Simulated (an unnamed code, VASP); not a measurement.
**AgBr in two plane-wave programs**

Wanted: the spread between two codes on one cell, functional and k mesh. The cell comes out of the VASP series on this material, whose earlier steps may have relaxed, scaled or displaced it; both programs get it as it stands.

Main program and level: unnamed code; plane waves, with VASP 6.6.1 beside it; zone-centre phonons at LDA.

**1. The starting structure**

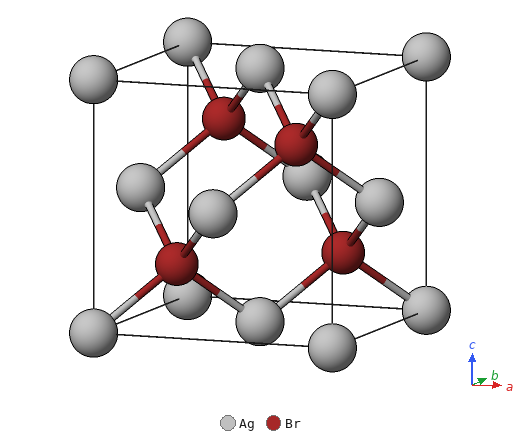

The starting structure, seen slightly off an axis (silver light grey, bromine red). This picture shows the conventional cell, with its axes. Bonds to atoms that aren't drawn are left out. Some periodic images of atoms are drawn too.

**2. VASP: zone-centre phonons, LDA**

Second derivatives magnify differences that forces hide, and they need a tight electronic threshold.

Lines of VASP's logs that name or quote its potential files are left out.

INCAR reads:

```
SYSTEM = AgBr
PREC = Accurate
ENCUT = 400
EDIFF = 1E-08
NELM = 100
ISMEAR = 0
SIGMA = 0.02
LREAL = .FALSE.
ALGO = Normal
GGA = CA
NBANDS = 15
LASPH = .TRUE.
LORBIT = 11
LWAVE = .FALSE.
LCHARG = .FALSE.
KPAR = 4
IBRION = 8
LEPSILON = .TRUE.
```

POSCAR reads:

```
AgBr
1.0
    0.0000000000      3.1198960000      3.1198960000
    3.1198960000      0.0000000000      3.1198960000
    3.1198960000      3.1198960000      0.0000000000
Ag Br
1 1
Direct
    0.0000000000      0.0000000000      0.0000000000
    0.7500000000      0.7500000000      0.7500000000
```

KPOINTS reads:

```
Automatic mesh
0
Gamma
12 12 12
0 0 0
```

The projector-augmented-wave data sets are Ag and Br (LDA family, release 64).

The run is started by

```bash
$ mpirun -np 4 vasp_std
```

Numbers of over 12 decimals in the logs are rounded to 6 here.

Output:

```text
[banner, memory and clock lines left out]
running    4 mpi-ranks, on    1 nodes
 distrk:  each k-point on    1 cores,    4 groups
 distr:  one band on    1 cores,    1 groups

 POSCAR found type information on POSCAR AgBr
 POSCAR found :  2 types and       2 ions
 LDA part: xc-table for (Slater(with rela. corr.)+CA(PZ))
 , standard interpolation
 POSCAR, INCAR and KPOINTS ok, starting setup
 FFT: planning ... GRIDC
 FFT: planning ... GRID_SOFT
 FFT: planning ... GRID
 WAVECAR not read
 entering main loop
       N       E                     dE             d eps       ncg     rms          rms(c)
DAV:   1     0.781047772619E+02    0.78105E+02   -0.70698E+03  2312   0.826E+02
DAV:   2    -0.333467549833E+01   -0.81439E+02   -0.76707E+02  2636   0.190E+02
DAV:   3    -0.636825840267E+01   -0.30336E+01   -0.30265E+01  2601   0.382E+01
DAV:   4    -0.638931090398E+01   -0.21053E-01   -0.21052E-01  2790   0.344E+00
DAV:   5    -0.638955345797E+01   -0.24255E-03   -0.24255E-03  2720   0.360E-01    0.516E+00
DAV:   6    -0.628661672239E+01    0.10294E+00   -0.21537E-01  2517   0.667E+00    0.371E+00
DAV:   7    -0.628124640475E+01    0.53703E-02   -0.54116E-02  2419   0.148E+00    0.153E+00
DAV:   8    -0.627945796795E+01    0.17884E-02   -0.29242E-03  2727   0.585E-01    0.250E-01
DAV:   9    -0.627935280466E+01    0.10516E-03   -0.46757E-04  2615   0.278E-01    0.360E-02
DAV:  10    -0.627936113286E+01   -0.83282E-05   -0.17719E-05  2748   0.498E-02    0.143E-02
DAV:  11    -0.627936415278E+01   -0.30199E-05   -0.40896E-06  2503   0.141E-02    0.369E-03
DAV:  12    -0.627936394304E+01    0.20973E-06   -0.56148E-07  2699   0.810E-03    0.126E-03
DAV:  13    -0.627936398248E+01   -0.39432E-07   -0.11989E-07  2531   0.262E-03    0.578E-04
DAV:  14    -0.627936398365E+01   -0.11698E-08   -0.31044E-09  1976   0.839E-04
   1 F= -.62793640E+01 E0= -.62793640E+01  d E =-.168515E-11
 Linear response reoptimize wavefunctions to high precision
DAV:   1    -0.627936398304E+01    0.60345E-09   -0.87654E-10  2067   0.416E-04
DAV:   2    -0.627936398304E+01    0.90949E-12   -0.20208E-10  1318   0.918E-05
 Linear response G [H, r] |phi>, progress :
  Direction:   1
       N       E                     dE             d eps       ncg     rms
RMM:   1    -0.849808161664E+02   -0.84981E+02   -0.43669E+01  5027   0.680E+01
RMM:   2    -0.763536953406E+02    0.86271E+01   -0.33160E+00  3521   0.133E+01
RMM:   3    -0.763772448717E+02   -0.23550E-01   -0.16710E-02  3624   0.124E+00
RMM:   4    -0.763792006303E+02   -0.19558E-02    0.44312E-04  3830   0.158E-01
RMM:   5    -0.763792645370E+02   -0.63907E-04    0.33914E-04  3888   0.268E-02
RMM:   6    -0.763792739481E+02   -0.94111E-05    0.26287E-04  3974   0.506E-03
RMM:   7    -0.763792741041E+02   -0.15596E-06    0.26593E-04  3916   0.128E-03
RMM:   8    -0.763792743639E+02   -0.25983E-06    0.25393E-04  3651   0.571E-04
RMM:   9    -0.763792744092E+02   -0.45362E-07    0.23065E-04  2598   0.448E-04
RMM:  10    -0.763792746538E+02   -0.24452E-06    0.11025E-04  2365   0.442E-04
RMM:  11    -0.763792722507E+02    0.24030E-05   -0.12977E-04  2248   0.441E-04
RMM:  12    -0.763792710870E+02    0.11637E-05   -0.11923E-04  2142   0.442E-04
 Linear response G [H, r] |phi>, progress :
  Direction:   2
       N       E                     dE             d eps       ncg     rms
RMM:   1    -0.842898149461E+02   -0.84290E+02   -0.45225E+01  4995   0.672E+01
RMM:   2    -0.779020081110E+02    0.63878E+01   -0.30786E+00  3487   0.127E+01
RMM:   3    -0.779267808618E+02   -0.24773E-01   -0.13813E-02  3630   0.119E+00
RMM:   4    -0.779287593530E+02   -0.19785E-02    0.24057E-05  3824   0.150E-01
RMM:   5    -0.779288232371E+02   -0.63884E-04   -0.14038E-04  3858   0.251E-02
RMM:   6    -0.779288375616E+02   -0.14324E-04   -0.26794E-04  3959   0.462E-03
RMM:   7    -0.779288365330E+02    0.10287E-05   -0.25772E-04  3915   0.113E-03
RMM:   8    -0.779288365906E+02   -0.57681E-07   -0.26232E-04  3528   0.483E-04
RMM:   9    -0.779288361893E+02    0.40139E-06   -0.26844E-04  2483   0.374E-04
RMM:  10    -0.779288337176E+02    0.24716E-05   -0.32158E-04  2291   0.369E-04
RMM:  11    -0.779288269613E+02    0.67563E-05   -0.49805E-04  2150   0.370E-04
RMM:  12    -0.779288310560E+02   -0.40947E-05   -0.29947E-04  2039   0.370E-04
 Linear response G [H, r] |phi>, progress :
  Direction:   3
       N       E                     dE             d eps       ncg     rms
RMM:   1    -0.797514074386E+02   -0.79751E+02    0.13673E+01  4939   0.693E+01
RMM:   2    -0.707892378667E+02    0.89622E+01   -0.41201E+00  3517   0.146E+01
RMM:   3    -0.708003385888E+02   -0.11101E-01   -0.40946E-02  3575   0.137E+00
RMM:   4    -0.708006045623E+02   -0.26597E-03   -0.58512E-04  3755   0.168E-01
RMM:   5    -0.708006100537E+02   -0.54915E-05   -0.13029E-05  3843   0.278E-02
RMM:   6    -0.708006105690E+02   -0.51523E-06   -0.33014E-06  3929   0.527E-03
RMM:   7    -0.708006103834E+02    0.18560E-06    0.44669E-04  3802   0.140E-03
[...]
RMM:   9    -0.708006105408E+02    0.40759E-07    0.46075E-04  2594   0.557E-04
RMM:  10    -0.708006104227E+02    0.11806E-06    0.33814E-04  2233   0.543E-04
RMM:  11    -0.708006105278E+02   -0.10508E-06    0.42848E-04  2159   0.550E-04
RMM:  12    -0.708006104302E+02    0.97583E-07    0.42967E-04  2020   0.542E-04
[...]
RMM:   6    -0.705512901659E+00   -0.46334E-03   -0.19966E-05 13912   0.257E-02    0.125E-02
RMM:   7    -0.705864954224E+00   -0.35205E-03   -0.35951E-06 14108   0.115E-02    0.277E-03
RMM:   8    -0.705899995636E+00   -0.35041E-04   -0.28819E-07 14282   0.363E-03    0.487E-04
RMM:   9    -0.705914228140E+00   -0.14233E-04   -0.29799E-07 14434   0.732E-04    0.253E-04
RMM:  10    -0.705914715382E+00   -0.48724E-06   -0.47514E-07 13680   0.244E-04    0.202E-05
RMM:  11    -0.705914486941E+00    0.22844E-06   -0.12544E-07  7952   0.455E-05    0.127E-05
RMM:  12    -0.705914307902E+00    0.17904E-06   -0.42802E-08  6000   0.456E-05    0.107E-06
 change of polarisation eV/A/(eV/A) component  1 :     1.345     0.188     0.099
 dielectric tensor                  component  1 :     5.008     0.561     0.295
 Linear response to external field, progress :
  Direction:   2
       N       E                     dE             d eps       ncg     rms          rms(c)
RMM:   1    -0.663708918328E+00   -0.66371E+00   -0.28475E+00 17691   0.328E+00
RMM:   2    -0.734136492308E+00   -0.70428E-01   -0.96982E-03 13783   0.531E-01    0.144E+00
RMM:   3    -0.691928532556E+00    0.42208E-01   -0.35450E-02 13324   0.940E-01    0.734E-01
RMM:   4    -0.697042671922E+00   -0.51141E-02   -0.32043E-02 13907   0.885E-01    0.147E-01
RMM:   5    -0.705051714036E+00   -0.80090E-02   -0.71282E-04 13871   0.167E-01    0.239E-02
RMM:   6    -0.705513672548E+00   -0.46196E-03   -0.21028E-05 13913   0.257E-02    0.125E-02
RMM:   7    -0.705866027568E+00   -0.35236E-03   -0.38428E-06 14097   0.115E-02    0.277E-03
RMM:   8    -0.705901119016E+00   -0.35091E-04   -0.25283E-08 14287   0.363E-03    0.485E-04
RMM:   9    -0.705915317763E+00   -0.14199E-04    0.14788E-06 14449   0.730E-04    0.253E-04
RMM:  10    -0.705915796821E+00   -0.47906E-06    0.65465E-07 13708   0.244E-04    0.202E-05
RMM:  11    -0.705915571265E+00    0.22556E-06    0.16037E-07  7956   0.453E-05    0.127E-05
RMM:  12    -0.705915393071E+00    0.17819E-06   -0.22132E-08  6039   0.455E-05    0.109E-06
 change of polarisation eV/A/(eV/A) component  2 :     0.172     1.345     0.054
 dielectric tensor                  component  2 :     0.512     5.008     0.160
 Linear response to external field, progress :
  Direction:   3
       N       E                     dE             d eps       ncg     rms          rms(c)
RMM:   1    -0.664264438586E+00   -0.66426E+00   -0.28531E+00 17691   0.328E+00
RMM:   2    -0.734136096173E+00   -0.69872E-01   -0.96323E-03 13783   0.531E-01    0.144E+00
RMM:   3    -0.691926809507E+00    0.42209E-01   -0.35466E-02 13321   0.940E-01    0.734E-01
RMM:   4    -0.697039241224E+00   -0.51124E-02   -0.32082E-02 13907   0.886E-01    0.147E-01
RMM:   5    -0.705050523326E+00   -0.80113E-02   -0.71155E-04 13872   0.167E-01    0.239E-02
RMM:   6    -0.705513362213E+00   -0.46284E-03   -0.21318E-05 13913   0.257E-02    0.125E-02
RMM:   7    -0.705865136741E+00   -0.35177E-03   -0.39895E-06 14087   0.115E-02    0.277E-03
RMM:   8    -0.705900132299E+00   -0.34996E-04    0.57672E-08 14273   0.363E-03    0.486E-04
RMM:   9    -0.705914326038E+00   -0.14194E-04    0.11531E-06 14422   0.731E-04    0.253E-04
RMM:  10    -0.705914809592E+00   -0.48355E-06   -0.34178E-07 13708   0.244E-04    0.202E-05
RMM:  11    -0.705914586666E+00    0.22293E-06    0.81136E-08  7964   0.455E-05    0.127E-05
RMM:  12    -0.705914406530E+00    0.18014E-06    0.32032E-08  6013   0.457E-05    0.108E-06
 change of polarisation eV/A/(eV/A) component  3 :     0.133     0.154     1.345
 dielectric tensor                  component  3 :     0.396     0.459     5.008
 Linear response DOF=           2
 Linear response progress:
  Degree of freedom:   1/  2
       N       E                     dE             d eps       ncg     rms          rms(c)
RMM:   1    -0.307846423700E+00   -0.30785E+00   -0.21727E-01 13508   0.369E+00
RMM:   2    -0.305326549059E+00    0.25199E-02   -0.25168E-03 12632   0.375E-01    0.885E-02
RMM:   3    -0.305290498378E+00    0.36051E-04   -0.29963E-05 13989   0.418E-02    0.546E-02
RMM:   4    -0.305270371207E+00    0.20127E-04   -0.84953E-06 14588   0.187E-02    0.226E-03
RMM:   5    -0.305279227845E+00   -0.88566E-05   -0.15706E-07 14547   0.242E-03    0.131E-03
RMM:   6    -0.305286326426E+00   -0.70986E-05   -0.90720E-08 14499   0.150E-03    0.257E-04
RMM:   7    -0.305285955993E+00    0.37043E-06   -0.82394E-09 14883   0.309E-04    0.879E-05
RMM:   8    -0.305286339056E+00   -0.38306E-06   -0.52859E-09 14842   0.989E-05    0.176E-05
RMM:   9    -0.305286256817E+00    0.82239E-07   -0.45154E-09 14703   0.416E-05    0.363E-06
RMM:  10    -0.305286275756E+00   -0.18939E-07   -0.45651E-09 14960   0.200E-05    0.253E-06
RMM:  11    -0.305286274482E+00    0.12741E-08    0.24829E-09 12852   0.173E-05    0.541E-07
 first order change of Fermi-energy   0.91993E-01
 force on displaced ion       1 direction 1 :  -1.528   0.000   0.000
 Born effective charge ion    1 direction 1 :   1.330   0.000   0.000
 Linear response progress:
  Degree of freedom:   2/  2
       N       E                     dE             d eps       ncg     rms          rms(c)
RMM:   1    -0.140308825262E+00   -0.14031E+00    0.83485E-02 19865   0.191E+00
RMM:   2    -0.138882521830E+00    0.14263E-02   -0.21851E-03 12856   0.314E-01    0.104E-01
RMM:   3    -0.138941766618E+00   -0.59245E-04   -0.43716E-05 13917   0.442E-02    0.577E-02
RMM:   4    -0.139043198994E+00   -0.10143E-03   -0.17403E-05 14083   0.271E-02    0.631E-03
RMM:   5    -0.139056993240E+00   -0.13794E-04   -0.38823E-07 14042   0.391E-03    0.178E-03
RMM:   6    -0.139054712646E+00    0.22806E-05   -0.12083E-07 14269   0.161E-03    0.448E-04
RMM:   7    -0.139053993309E+00    0.71934E-06    0.12270E-09 14210   0.385E-04    0.503E-05
RMM:   8    -0.139053943559E+00    0.49750E-07    0.23091E-09 14398   0.597E-05    0.355E-05
RMM:   9    -0.139053856983E+00    0.86576E-07    0.18933E-09 14212   0.329E-05    0.514E-06
RMM:  10    -0.139053888720E+00   -0.31737E-07    0.11725E-09 14447   0.148E-05    0.280E-06
RMM:  11    -0.139053899570E+00   -0.10850E-07    0.56435E-09 10420   0.114E-05    0.117E-06
RMM:  12    -0.139053902846E+00   -0.32764E-08    0.37442E-09  9146   0.111E-05    0.731E-08
 first order change of Fermi-energy  -0.92019E-01
 force on displaced ion       2 direction 1 :  -1.560   0.000   0.000
 Born effective charge ion    2 direction 1 :  -1.331   0.000   0.000
 Born effective charges drift removed
 Linear response finished
```

OUTCAR, selected parts (step 2):

```text
ion  position               nearest neighbor table
   1  0.000  0.000  0.000-   2 2.70   2 2.70   2 2.70   2 2.70
   2  0.750  0.750  0.750-   1 2.70   1 2.70   1 2.70   1 2.70

  LATTYP: Found a face centered cubic cell.
 ALAT       =     6.2397920000

 Subroutine GETGRP returns: Found 24 space group operations
 (whereof 24 operations were pure point group operations)

The static configuration has the point symmetry T_d .

 Found     72 irreducible k-points:

   k-points           NKPTS =     72   k-points in BZ     NKDIM =     72   number of bands    NBANDS=     15

   dimension x,y,z NGX =    30 NGY =   30 NGZ =   30
   dimension x,y,z NGXF=    60 NGYF=   60 NGZF=   60

   ENCUT  =  400.0 eV  29.40 Ry    5.42 a.u.   7.20  7.20  7.20*2*pi/ulx,y,z

   NELECT =      18.0000    total number of electrons

 k-points in reciprocal lattice and weights: Automatic mesh
   0.00000000  0.00000000  0.00000000       0.001
   0.08333333  0.00000000  0.00000000       0.005
   0.16666667  0.00000000  0.00000000       0.005
   0.25000000  0.00000000  0.00000000       0.005
   0.33333333  0.00000000  0.00000000       0.005
   0.41666667  0.00000000  0.00000000       0.005
   0.50000000  0.00000000  0.00000000       0.002
   0.08333333  0.08333333  0.00000000       0.003
   0.16666667  0.08333333  0.00000000       0.014
[...]
-0.33333333  0.50000000  0.16666667       0.007
  -0.25000000  0.50000000  0.25000000       0.003

 average (electrostatic) potential at core
       1 -76.1353       2 -70.1132

  Total       -1.3830703     -1.3830703     -1.3830703      0.0000000      0.0000000     -0.0000000
  in kB      -36.4841713    -36.4841713    -36.4841713      0.0000000      0.0000000     -0.0000000
  external PRESSURE =     -36.4841713 kB  Pullay stress =       0.0000000 kB

  energy-cutoff  :      400.00
  volume of cell :       60.74
      direct lattice vectors                 reciprocal lattice vectors
     0.000000000  3.119896000  3.119896000    -0.160261752  0.160261752  0.160261752
     3.119896000  0.000000000  3.119896000     0.160261752 -0.160261752  0.160261752
     3.119896000  3.119896000  0.000000000     0.160261752  0.160261752 -0.160261752

 POSITION                                       TOTAL-FORCE (eV/Angst)
 -----------------------------------------------------------------------------------
      0.00000      0.00000      0.00000        -0.000000     -0.000000     -0.000000
      4.67984      4.67984      4.67984         0.000000      0.000000      0.000000
 -----------------------------------------------------------------------------------
    total drift:                               -0.000000     -0.000000     -0.000000

 MACROSCOPIC STATIC DIELECTRIC TENSOR (including local field effects in DFT)
 ------------------------------------------------------
           5.008320    -0.000000    -0.000000
          -0.000000     5.008320     0.000000
          -0.000000     0.000000     5.008320
 ------------------------------------------------------

 PIEZOELECTRIC TENSOR (including local field effects)  for field in x, y, z        (C/m^2)
          XX          YY          ZZ          XY          YZ          ZX
  --------------------------------------------------------------------------------
  x     0.00000    -0.00000     0.00000     0.00000     0.36585     0.00000
  y    -0.00000    -0.00000    -0.00000     0.00000     0.00000     0.36585
  z    -0.00000     0.00000     0.00000     0.36585     0.00000     0.00000

 BORN EFFECTIVE CHARGES (including local field effects) (in |e|, cummulative output)
 ---------------------------------------------------------------------------------
 ion    1
    1     1.32939     0.00000    -0.00000
    2     0.00000     1.32939     0.00000
    3    -0.00000     0.00000     1.32939
 ion    2
    1    -1.32939    -0.00000     0.00000
    2     0.00000    -1.32939    -0.00000
    3     0.00000    -0.00000    -1.32939

 Eigenvectors and eigenvalues of the dynamical matrix
 ----------------------------------------------------

   1 f  =    2.869603 THz    18.030247 2PiTHz   95.719649 cm-1    11.867719 meV
             X         Y         Z           dx          dy          dz
      0.000000  0.000000  0.000000    -0.648501    0.000000    0.000000
      4.679844  4.679844  4.679844     0.761214    0.000000    0.000000

   2 f  =    2.869603 THz    18.030247 2PiTHz   95.719649 cm-1    11.867719 meV
             X         Y         Z           dx          dy          dz
      0.000000  0.000000  0.000000     0.000000   -0.648501    0.000000
      4.679844  4.679844  4.679844     0.000000    0.761214    0.000000

   3 f  =    2.869603 THz    18.030247 2PiTHz   95.719649 cm-1    11.867719 meV
             X         Y         Z           dx          dy          dz
      0.000000  0.000000  0.000000     0.000000    0.000000   -0.648501
      4.679844  4.679844  4.679844     0.000000    0.000000    0.761214

   4 f/i=    0.014474 THz     0.090940 2PiTHz    0.482784 cm-1     0.059858 meV
             X         Y         Z           dx          dy          dz
      0.000000  0.000000  0.000000    -0.761214    0.000000    0.000000
      4.679844  4.679844  4.679844    -0.648501    0.000000    0.000000

   5 f/i=    0.014474 THz     0.090940 2PiTHz    0.482784 cm-1     0.059858 meV
             X         Y         Z           dx          dy          dz
      0.000000  0.000000  0.000000     0.000000    0.761214    0.000000
      4.679844  4.679844  4.679844     0.000000    0.648501    0.000000

   6 f/i=    0.014474 THz     0.090940 2PiTHz    0.482784 cm-1     0.059858 meV
             X         Y         Z           dx          dy          dz
      0.000000  0.000000  0.000000     0.000000    0.000000    0.761214
      4.679844  4.679844  4.679844     0.000000    0.000000    0.648501

 MACROSCOPIC STATIC DIELECTRIC TENSOR IONIC CONTRIBUTION
 ------------------------------------------------------
           3.409539     0.000000    -0.000000
           0.000000     3.409539     0.000000
          -0.000000     0.000000     3.409539
 ------------------------------------------------------

 ELASTIC MODULI CONTR FROM IONIC RELAXATION (kBar)
 Direction    XX          YY          ZZ          XY          YZ          ZX
 --------------------------------------------------------------------------------
 XX          -0.0000     -0.0000     -0.0000     -0.0000      0.0000     -0.0000
 YY          -0.0000     -0.0000     -0.0000     -0.0000     -0.0000      0.0000
 ZZ          -0.0000     -0.0000     -0.0000     -0.0000     -0.0000     -0.0000
 XY          -0.0000     -0.0000     -0.0000    -98.3003      0.0000     -0.0000
 YZ           0.0000     -0.0000     -0.0000      0.0000    -98.3003      0.0000
 ZX          -0.0000      0.0000     -0.0000     -0.0000      0.0000    -98.3003
 --------------------------------------------------------------------------------

 PIEZOELECTRIC TENSOR IONIC CONTR  for field in x, y, z        (C/m^2)
          XX          YY          ZZ          XY          YZ          ZX
  --------------------------------------------------------------------------------
  x     0.00000    -0.00000    -0.00000     0.00000    -0.54475     0.00000
  y    -0.00000     0.00000    -0.00000    -0.00000     0.00000    -0.54475
  z    -0.00000    -0.00000    -0.00000    -0.54475     0.00000    -0.00000
```

[end of part 1 of 2]

[Lines on the potential files, build, host, timing and source positions are cut from VASP's logs without a mark.]

[Logs are printed without paths, hosts, clocks, repeated set-up lines and the standing remarks that a program may print on its own settings, such as how far it seeks lower states.]

[Hosts, paths, dates, database ids (printed as entryN), source tags and the programs' standing remarks are cut or masked in the printed files.]
